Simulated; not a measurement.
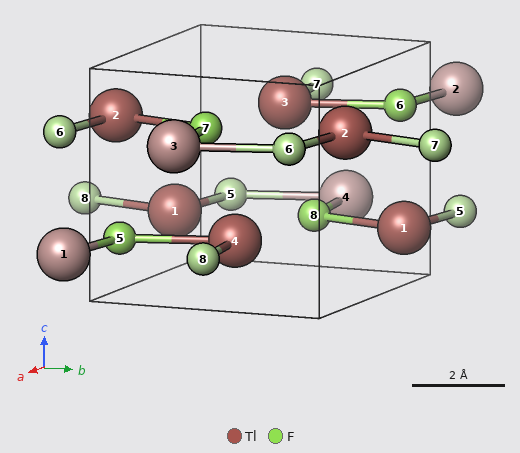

The structure as given in the input (ball-and-stick view of the cell of the calculation, seen slightly off an axis; neighbours outside the cell are drawn fainter; atoms are numbered from 1 in the order of the input).

Single-point calculation of TlF

System: TlF (Pbcm, 8 atoms in the cell).
Method: DFT PBE, scalar-relativistic, plane waves, PAW, no spin polarisation.

The structure derives from an entry of the Crystallography Open Database. Figures and captions count atoms from 1; the log counts them from 0 in places.

**The program's output**
```
Engine: dft, aarch64-unknown-linux-gnu
Pseudopotentials: kind: paw
Pseudopotential: Tl, paw, valence charge 13, recommended cutoff 420 eV (normal), Tl.paw
Pseudopotential: F, paw, valence charge 7, recommended cutoff 420 eV (normal), F.paw
Functional definition: PBE
  parameter kappa = 0.804
  parameter beta = 0.06672455060314922
  exchange = pbe_x(kappa = kappa, mu = beta*pi^2/3)
  correlation = pbe_c(beta = beta)
Crystal: 8 atoms, lattice volume = 173.403 Å³
Basis set: ecut = 420 eV, 3395 PW (Γ), exchange–correlation on 90×80×72 points (8 copies of the dense FFT grid, shifted against one another)
Bands: 48, of which v1, the nominal top of the filled ones, is band 40 counted from 1 (39 counted from 0)
Symmetry: 8 space group operations
Space group: Pbcm (ITA 57), of the structure as read, at distance tolerance 5.6e-5 Å
k-points: 27 of 64
Non-local potential: Tl, projectors of the file, l = 0: 2, l = 1: 2, l = 2: 2, l = 3: 1
Non-local potential: F, projectors of the file, l = 0: 2, l = 1: 2, l = 2: 1
PAW form: soft (Blöchl's): semilocal exchange-correlation on the pseudo side does not see the compensation charge
PAW one-centre angular grid: Tl, 590 points (default); XC on 64 Gauss nodes
PAW one-centre angular grid: F, 110 points (default); XC on 64 Gauss nodes
Initial density: superposition of atomic densities (neutral atoms: chi_scale 0, normalization atom), corrected by the library's trained network
Initial wavefunctions: pseudopotential atomic-orbital guess
Functional: x = pbe(κ = 0.804, μ = 0.2195149727645171), c = pbe(β = 0.06672455060314922)
SCF iter   1: F=—  HF=-49012.687712 eV  |F-HF|=—  |Δ(HF+E_count)|=         —  Δρ=1.07e-3  dr2=1.68e-3  ethr=1.77e-3  ⟨swp⟩=5.8  Hψ=4444  notcnv=0
preconditioner: auto → Resta (q_TF=auto, 2.398 Å⁻¹)  ε∞=4.7  [insulator: Δε(μ)=3.176 eV  Ē_g=13.176 eV  σ=0.100 eV  W_gap=1.00  n_scr=38 (ndim 8)  ℏωp=25.2 eV  f_vac=0.017  D(μ)=0.00/eV (n_scr^D=0)  ε∞_Penn≈4.7]
SCF iter   2: F=—  HF=-49012.692857 eV  |F-HF|=—  |Δ(HF+E_count)|=   5.14e-3  Δρ=5.62e-4  dr2=4.95e-4  ethr=2.11e-6  ⟨swp⟩=2.6  Hψ=2642  notcnv=0
SCF iter   3: F=—  HF=-49012.693321 eV  |F-HF|=—  |Δ(HF+E_count)|=   4.65e-4  Δρ=1.45e-4  dr2=5.04e-5  ethr=6.18e-7  ⟨swp⟩=2.0  Hψ=2186  notcnv=0
SCF iter   4: F=—  HF=-49012.693381 eV  |F-HF|=—  |Δ(HF+E_count)|=   6.01e-5  Δρ=8.76e-5  dr2=1.01e-5  ethr=6.30e-8  ⟨swp⟩=3.0  Hψ=2294  notcnv=0
SCF iter   5: F=—  HF=-49012.693385 eV  |F-HF|=—  |Δ(HF+E_count)|=   4.15e-6  Δρ=5.16e-5  dr2=3.02e-6  ethr=1.26e-8  ⟨swp⟩=2.0  Hψ=2294  notcnv=0
SCF iter   6: F=—  HF=-49012.693385 eV  |F-HF|=—  |Δ(HF+E_count)|=   2.97e-7  Δρ=8.05e-6  dr2=1.52e-7  ethr=3.77e-9  ⟨swp⟩=2.0  Hψ=2294  notcnv=0
SCF iter   7: F=-49012.693385 eV  HF=-49012.693385 eV  |F-HF|=5.58e-9  |Δ(HF+E_count)|=   1.64e-7  Δρ=2.67e-6  dr2=1.84e-8  ethr=1.25e-10  ⟨swp⟩=7.7  Hψ=5016  notcnv=0
SCF 1 converged in 7 iterations: F = -49012.693385 eV  dr2 = 1.84e-8
  greatest PAW one-centre occupation: 0.969 electrons in one spin orbital (limit 2), on the Tl atom at site 3 (counted from 0), in its partial waves of l = 2
SCF converged after 7 iterations
Free energy (F): -49012.693385 eV
Harris-Foulkes:  -49012.693385 eV  (|F-HF|=5.58e-9)
Internal energy: -49012.693385 eV  (E = F + TS)
E sigma→0 (E₀):  -49012.693385 eV
Fermi energy:    6.477395 eV
--- Per-component energies (eV) ---
  E_band       = -200.841738
  E_kinetic    = 2155.132690
  E_local      = -6492.948568  (includes V_loc(G=0)·N_el)
  E_nonlocal   = 1565.766822
  E_hartree    = 2447.546699
  E_xc         = -1243.871785
  E_vxc        = -978.396991  (∫ρ·V_xc dr)
  E_paw        = -41452.525345  (= ΣΔE_a)
  E_vpaw       = -1345.496509  (= ΣTr[D̂ρ^β])
  E_aug_tail   = 0.008318  (compensation charges beyond the density's cutoff)
  E_ewald      = -5991.802217
  E_smearing   = -0.000000  (= −TS)
  E_closure    = 0.000000  (closes the sum)
  Σ components = -49012.693385   (vs F -49012.693385, Δ=0.00e0)
--- Forces (eV/Å), atoms counted from 1 ---
  atom   1  Tl     0.16519550     0.02741857     0.00000000
  atom   2  Tl    -0.16519550    -0.02741857     0.00000000
  atom   3  Tl     0.16519550    -0.02741857     0.00000000
  atom   4  Tl    -0.16519550     0.02741857     0.00000000
  atom   5  F     -0.11978267    -0.01281856     0.00000000
  atom   6  F      0.11978267     0.01281856     0.00000000
  atom   7  F     -0.11978267     0.01281856     0.00000000
  atom   8  F      0.11978267    -0.01281856     0.00000000
  max |Σ_I F_I| component: 2.78e-17 eV/Å
--- Stress (GPa, compression-positive) ---
        2.687986       0.000000       0.000000
        0.000000       2.103185       0.000000
        0.000000       0.000000       1.940681
  P = ⅓ Tr σ = 2.2440 GPa (22.440 kbar)
--- Band table (eV; the first three rows and the last of 27) ---
  k-point 0: bands = ["-15.9679", "-15.7959", "-15.7804", "-15.7723", "-4.1552", "-4.1056", "-4.0942", "-4.0792", "-4.0449", "-3.9725", "-3.9706", "-3.9183", "-3.8871", "-3.8631", "-3.8428", "-3.8269", "-3.8216", "-3.8214", "-3.8169", "-3.8022", "-3.7801", "-3.7747", "-3.7469", "-3.7453", "0.5468", "0.8025", "1.4778", "1.6346", "1.7962", "1.9142", "2.0280", "2.4740", "2.5297", "2.6862", "2.6929", "2.8786", "2.9807", "4.1845", "4.3384", "4.6541", "8.9668", "9.0673", "9.3912", "11.2644", "11.4252", "12.1261", "12.7188", "12.9563"]
  k-point 1: bands = ["-15.9375", "-15.8048", "-15.7889", "-15.7722", "-4.1033", "-4.0723", "-4.0637", "-4.0384", "-4.0182", "-3.9862", "-3.9501", "-3.9208", "-3.9163", "-3.8952", "-3.8752", "-3.8574", "-3.8387", "-3.8368", "-3.8290", "-3.8115", "-3.7899", "-3.7894", "-3.7889", "-3.7877", "0.5418", "0.6545", "1.0187", "1.0249", "1.9107", "2.0381", "2.4078", "2.5032", "2.6924", "2.7679", "2.8504", "2.9218", "3.3684", "4.1693", "4.4890", "4.7588", "9.3539", "9.3570", "9.7624", "10.7858", "11.6041", "11.9407", "12.0227", "12.0515"]
  k-point 2: bands = ["-15.8682", "-15.8682", "-15.7770", "-15.7770", "-4.0238", "-4.0238", "-3.9731", "-3.9731", "-3.9687", "-3.9687", "-3.9508", "-3.9508", "-3.9270", "-3.9270", "-3.9222", "-3.9222", "-3.8867", "-3.8867", "-3.8837", "-3.8837", "-3.8028", "-3.8028", "-3.7961", "-3.7961", "0.6099", "0.6099", "0.6269", "0.6269", "2.2268", "2.2268", "2.3219", "2.3219", "2.8327", "2.8327", "3.0304", "3.0304", "3.8060", "3.8060", "4.8569", "4.8569", "10.0939", "10.0939", "10.3171", "10.3171", "11.1385", "11.1386", "11.4276", "11.4276"]
  k-point 26: bands = ["-15.8173", "-15.8173", "-15.8173", "-15.8173", "-4.0681", "-4.0681", "-4.0681", "-4.0681", "-4.0118", "-4.0118", "-4.0118", "-4.0118", "-3.9527", "-3.9527", "-3.9527", "-3.9527", "-3.8237", "-3.8237", "-3.8237", "-3.8237", "-3.7922", "-3.7922", "-3.7922", "-3.7922", "0.3194", "0.3194", "0.3194", "0.3194", "2.8220", "2.8220", "2.8220", "2.8220", "3.0298", "3.0298", "3.0298", "3.0298", "4.6645", "4.6645", "4.6645", "4.6645", "8.0668", "8.0668", "8.0668", "8.0668", "13.1649", "13.1649", "13.1649", "13.1649"]
```

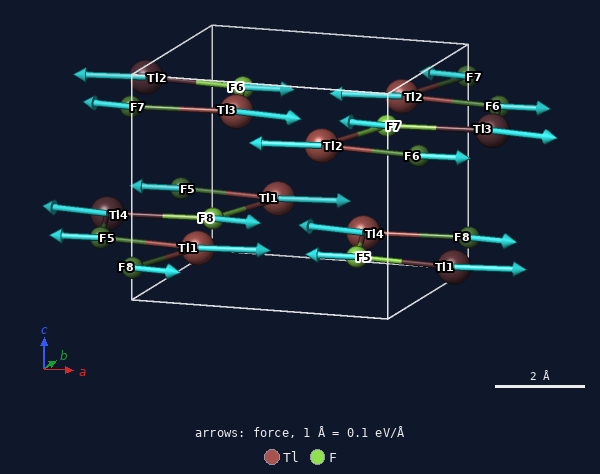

Forces on the atoms as teal arrows (ball-and-stick view of the cell of the calculation, seen slightly off an axis; neighbours outside the cell are drawn fainter; atoms are numbered from 1 in the order of the input). The largest act on all 4 Tl atoms (0.17 eV/Å); all 4 F atoms (0.12 eV/Å). The geometry is not a stationary point of this energy.

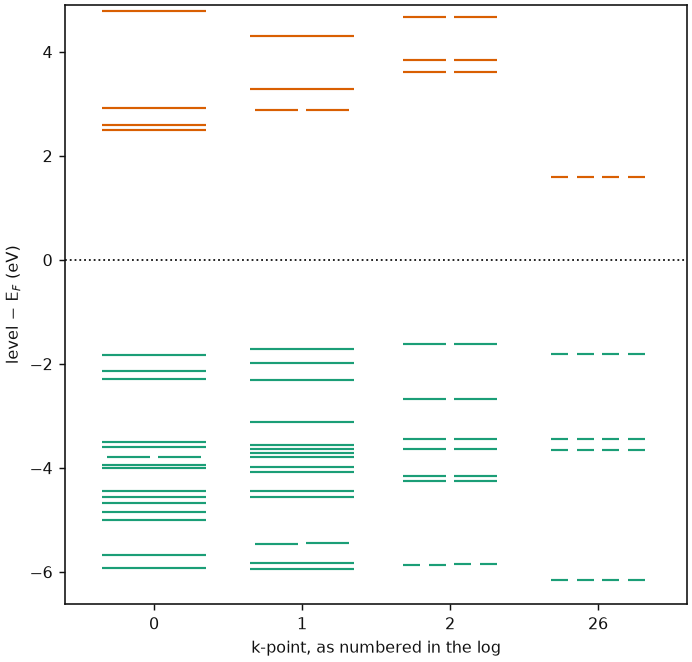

Kohn–Sham levels near the Fermi level (dotted) at the few k-points that the log prints; levels within 0.02 eV of each other stand side by side. Among these points the highest filled and lowest empty levels are 3.21 eV apart; the gap on the full mesh, 3.18 eV, has an edge at a point that isn't printed.

The run was set up as follows.

**Input**
```yaml
crystal:
  lattice:
    - [6.0955597931, 0.0, 0.0]
    - [0.0, 5.4885998136, 0.0]
    - [0.0, 0.0, 5.182999824]
  atoms:
    - { symbol: Tl, position: [0.255, 0.0096, 0.25] }
    - { symbol: Tl, position: [0.745, 0.9904, 0.75] }
    - { symbol: Tl, position: [0.255, 0.4904, 0.75] }
    - { symbol: Tl, position: [0.745, 0.5096, 0.25] }
    - { symbol: F, position: [0.8593, 0.0628, 0.25] }
    - { symbol: F, position: [0.1407, 0.9372, 0.75] }
    - { symbol: F, position: [0.8593, 0.4372, 0.75] }
    - { symbol: F, position: [0.1407, 0.5628, 0.25] }
basis:
  ecutwfc: 420
kpoints:
  mp_grid: { grid: [4, 4, 4] }
hamiltonian:
  xc: pbe
scf:
  occupations: { method: gaussian, width: 0.1 }
output:
  forces: true
  stress: true
  eigenvalues: true
```

Run as:
```bash
dft run input.yaml --threads 4 --pin off --max-ram 10240MiB --backend cpu --events-out ev --progress --plain --runs-dir out
```

**Key numbers**

| quantity | value |
| --- | --- |
| outcome | converged |
| space group (tolerance 0.01 Å) | Pbcm (57) |
| electrons treated | 80 |
| free energy | −49012.6934 eV |
| Fermi energy | 6.477 eV |
| gap on the k-point mesh | 3.18 eV |
| pressure | 2.24 GPa |
| largest force (length of the vector) | 0.167 eV/Å |
| hardware | 4 threads of Arm Neoverse V1, 24 GiB of memory available, shared host |
| wall time | 3.5 s (CPU time 14 s) |
| peak memory | 0.58 GiB |

Spin–orbit coupling is left out, which matters for Tl.
